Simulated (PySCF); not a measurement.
# BP86/aug-cc-pVDZ run of SiH4Se (SMILES [SiH3][SeH])

Aim: the vertical singlet–triplet gap of SiH4Se at BP86/aug-cc-pVDZ, from 2 runs. Input form: a Python script.

Program for the calculation: PySCF 2.14.0.

## 1. The system as given

SiH4Se: 6 atoms, total charge 0, spin state singlet. As SMILES, `[SiH3][SeH]`. The coordinates come from a PBE0-D4/def2-TZVP relaxation.

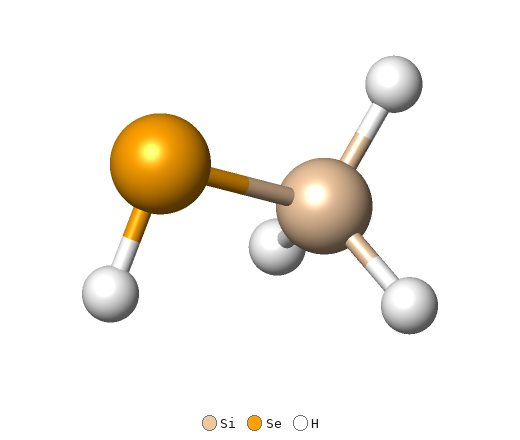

The structure, seen from a chosen angle (silicon light orange, selenium orange, hydrogen white).

## 2. A single-point energy at BP86/aug-cc-pVDZ

input.py

```python
from pyscf import gto, dft

molecule = gto.M(
    atom='''
Si  -0.244700  -0.234500  -0.474600
Se   0.898700  -0.252100   1.496900
H   -1.605500   0.334200  -0.308700
H   -0.336900  -1.659600  -0.873400
H    0.479900   0.537800  -1.514300
H    0.850600   1.210300   1.627900
''',
    charge=0,
    basis='aug-cc-pvdz',
    max_memory=1860,
    verbose=4,
)

myscf = dft.RKS(molecule)
myscf.xc = 'bp86'
myscf.conv_tol = 1e-10
myscf.grids.level = 8
myscf.kernel()
if not myscf.converged:
    myscf = myscf.newton().run(myscf.mo_coeff, myscf.mo_occ)

e_final = myscf.e_tot
print(f'total energy: {e_final:.8f} hartree')
```

On the command line:

```bash
OMP_NUM_THREADS=1 python input.py
```

The log of the run:

```text
PySCF version 2.14.0

[INPUT] num. atoms = 6
[INPUT] num. electrons = 52
[INPUT] charge = 0
[INPUT] spin (= nelec alpha-beta = 2S) = 0
[INPUT] symmetry False subgroup None
[INPUT] Mole.unit = angstrom
[INPUT] Symbol           X                Y                Z      unit          X                Y                Z       unit  Magmom
[INPUT]  1 Si    -0.244700000000  -0.234500000000  -0.474600000000 AA   -0.462415982681  -0.443140776211  -0.896864018719 Bohr   0.0
[INPUT]  2 Se     0.898700000000  -0.252100000000   1.496900000000 AA    1.698296868147  -0.476399956003   2.828731035861 Bohr   0.0
[INPUT]  3 H     -1.605500000000   0.334200000000  -0.308700000000 AA   -3.033955292989   0.631546470830  -0.583358454653 Bohr   0.0
[INPUT]  4 H     -0.336900000000  -1.659600000000  -0.873400000000 AA   -0.636648731366  -3.136189476328  -1.650486797195 Bohr   0.0
[INPUT]  5 H      0.479900000000   0.537800000000  -1.514300000000 AA    0.906879567179   1.016294709791  -2.861612270429 Bohr   0.0
[INPUT]  6 H      0.850600000000   1.210300000000   1.627900000000 AA    1.607401041555   2.287135528561   3.076285158179 Bohr   0.0

nuclear repulsion = 158.937978849217
number of shells = 37
number of NR pGTOs = 180
number of NR cGTOs = 99
basis = aug-cc-pvdz
ecp = {}

******** <class 'pyscf.dft.rks.RKS'> ********
method = RKS
initial guess = minao
damping factor = 0
level_shift factor = 0
DIIS = <class 'pyscf.scf.diis.CDIIS'>
diis_start_cycle = 1
diis_space = 8
diis_damp = 0
SCF conv_tol = 1e-10
SCF conv_tol_grad = None
SCF max_cycles = 50
direct_scf = True
direct_scf_tol = 1e-13
XC library pyscf.dft.libxc version 7.0.0
    S. Lehtola, C. Steigemann, M. J.T. Oliveira, and M. A.L. Marques.,  SoftwareX 7, 1–5 (2018)
XC functionals = bp86
    A. D. Becke.,  Phys. Rev. A 38, 3098 (1988)
    J. P. Perdew.,  Phys. Rev. B 33, 8822 (1986)
radial grids:
    Treutler-Ahlrichs [JCP 102, 346 (1995); DOI:10.1063/1.469408] (M4) radial grids

becke partition: Becke, JCP 88, 2547 (1988); DOI:10.1063/1.454033
pruning grids: <function nwchem_prune>
grids dens level: 8
symmetrized grids: False
atomic radii adjust function: <function treutler_atomic_radii_adjust>
small_rho_cutoff = 0
Set gradient conv threshold to 1e-05
Initial guess from minao.
tot grids = 466776
init E= -2692.82817482242
  HOMO = -0.271638346583596  LUMO = -0.0677478009100285  gap/eV = 5.54814
cycle= 1 E= -2693.72459962749  delta_E= -0.896  |g|= 0.17  |ddm|= 2.21
  HOMO = -0.192060045426328  LUMO = -0.0364377566076013  gap/eV = 4.23470
cycle= 2 E= -2693.72015791606  delta_E= 0.00444  |g|= 0.203  |ddm|= 0.553
  HOMO = -0.221729543431545  LUMO = -0.041993319130367  gap/eV = 4.89087
cycle= 3 E= -2693.73474074946  delta_E= -0.0146  |g|= 0.0444  |ddm|= 0.299
  HOMO = -0.221842404450678  LUMO = -0.0440820254199068  gap/eV = 4.83711
cycle= 4 E= -2693.73541584062  delta_E= -0.000675  |g|= 0.00668  |ddm|= 0.0652
  HOMO = -0.221795644305504  LUMO = -0.0437347359053228  gap/eV = 4.84528
cycle= 5 E= -2693.73543515897  delta_E= -1.93e-05  |g|= 0.00174  |ddm|= 0.011
  HOMO = -0.221921904254544  LUMO = -0.0438181938615178  gap/eV = 4.84645
cycle= 6 E= -2693.73543619176  delta_E= -1.03e-06  |g|= 0.000574  |ddm|= 0.00274
  HOMO = -0.221905949712916  LUMO = -0.0438122215923979  gap/eV = 4.84618
cycle= 7 E= -2693.73543632516  delta_E= -1.33e-07  |g|= 0.000116  |ddm|= 0.0011
  HOMO = -0.221887053287176  LUMO = -0.0438054024164848  gap/eV = 4.84585
cycle= 8 E= -2693.73543633785  delta_E= -1.27e-08  |g|= 2.48e-05  |ddm|= 0.000243
  HOMO = -0.221891428604813  LUMO = -0.0438072429227958  gap/eV = 4.84592
cycle= 9 E= -2693.73543633812  delta_E= -2.63e-10  |g|= 3.73e-06  |ddm|= 3.85e-05
  HOMO = -0.221891225740915  LUMO = -0.0438070357573974  gap/eV = 4.84592
cycle= 10 E= -2693.73543633811  delta_E= 9.09e-12  |g|= 8.74e-07  |ddm|= 9.82e-06
  HOMO = -0.22189130949701  LUMO = -0.0438071552035869  gap/eV = 4.84592
Extra cycle  E= -2693.73543633812  delta_E= -1.27e-11  |g|= 7.97e-07  |ddm|= 2.96e-06
converged SCF energy = -2693.73543633812
total energy: -2693.73543634 hartree
```

Run time: 38 s. Hardware: 1 thread of Arm Neoverse V1, shared host; peak memory 0.52 GiB.

## 3. The triplet at the same level

input.py

```python
from pyscf import gto, dft

system = gto.M(
    atom=[
    ('Si', (-0.244700, -0.234500, -0.474600)),
    ('Se', (0.898700, -0.252100, 1.496900)),
    ('H', (-1.605500, 0.334200, -0.308700)),
    ('H', (-0.336900, -1.659600, -0.873400)),
    ('H', (0.479900, 0.537800, -1.514300)),
    ('H', (0.850600, 1.210300, 1.627900)),
],
    charge=0,
    spin=2,
    max_memory=1860,
    verbose=3,
    basis='aug-cc-pvdz',
)

calc0 = dft.UKS(system)
calc0.xc = 'bp86'
calc0.conv_tol = 1e-10
calc0.grids.level = 8
calc0.kernel()
if not calc0.converged:
    calc0 = calc0.newton().run(calc0.mo_coeff, calc0.mo_occ)

e_final = calc0.e_tot
print('E = %.10f Eh' % e_final)
```

On the command line:

```bash
OMP_NUM_THREADS=1 python input.py
```

The log of the run:

```text
WARN: HOMO -0.0677478009100281 >= LUMO -0.271638346583596

WARN: HOMO -0.100901562026273 >= LUMO -0.255875037123987

WARN: HOMO -0.0677401833007374 >= LUMO -0.246473207753884

WARN: HOMO -0.0732710643744845 >= LUMO -0.257414447350257

WARN: HOMO -0.0717804188058682 >= LUMO -0.252854645175818

WARN: HOMO -0.0743819812467774 >= LUMO -0.25450587981072

WARN: HOMO -0.0747543794030956 >= LUMO -0.253360418969238

WARN: HOMO -0.0780777896220928 >= LUMO -0.256804479391597

WARN: HOMO -0.0785667995169963 >= LUMO -0.257535452968191

WARN: HOMO -0.0789490505102382 >= LUMO -0.257848406743776

WARN: HOMO -0.0789078396792788 >= LUMO -0.257802218579963

WARN: HOMO -0.0799462625186227 >= LUMO -0.258800618335739

WARN: HOMO -0.0804685016027455 >= LUMO -0.259154594431737

WARN: HOMO -0.0805859910055664 >= LUMO -0.259231878257717

WARN: HOMO -0.0807950373238258 >= LUMO -0.259434863237452

WARN: HOMO -0.0807480539428054 >= LUMO -0.259390017994076

WARN: HOMO -0.0807572358516542 >= LUMO -0.259398606225419

WARN: HOMO -0.0807549031770687 >= LUMO -0.259396761704573

WARN: HOMO -0.0807574583357884 >= LUMO -0.259399263833791

WARN: HOMO -0.0807568140244161 >= LUMO -0.25939863833084

WARN: HOMO -0.0807569813684454 >= LUMO -0.259398837458357

converged SCF energy = -2693.55796533762  <S^2> = 2.0026722  2S+1 = 3.0017809
E = -2693.5579653376 Eh
```

It took 2.2 min on 1 thread of Arm Neoverse V1, shared host; peak memory 0.55 GiB.

## 4. Outcome

At BP86/aug-cc-pVDZ:

| quantity | value |
| --- | --- |
| singlet: total energy | -2693.73544 Eh |
| singlet: dipole moment | 0.84 D |
| singlet: HOMO energy | -6.04 eV |
| singlet: LUMO energy | -1.19 eV |
| singlet: HOMO–LUMO gap | 4.85 eV |
| triplet: total energy | -2693.55797 Eh |
| triplet: dipole moment | 1.69 D |
| triplet: HOMO energy (highest over α and β) | -2.20 eV |
| triplet: ⟨S²⟩ | 2.003 |
| vertical energy of the triplet above the singlet | 4.829 eV |

At this shape the triplet lies 4.83 eV (466 kJ/mol) above the singlet. Mulliken charges (singlet) run from -0.77 on Si1 to +0.32 on H5; in a basis this large or diffuse they mean little. Mulliken charges (triplet) run from -0.71 on Si1 to +0.33 on H4; in a basis this large or diffuse they mean little.
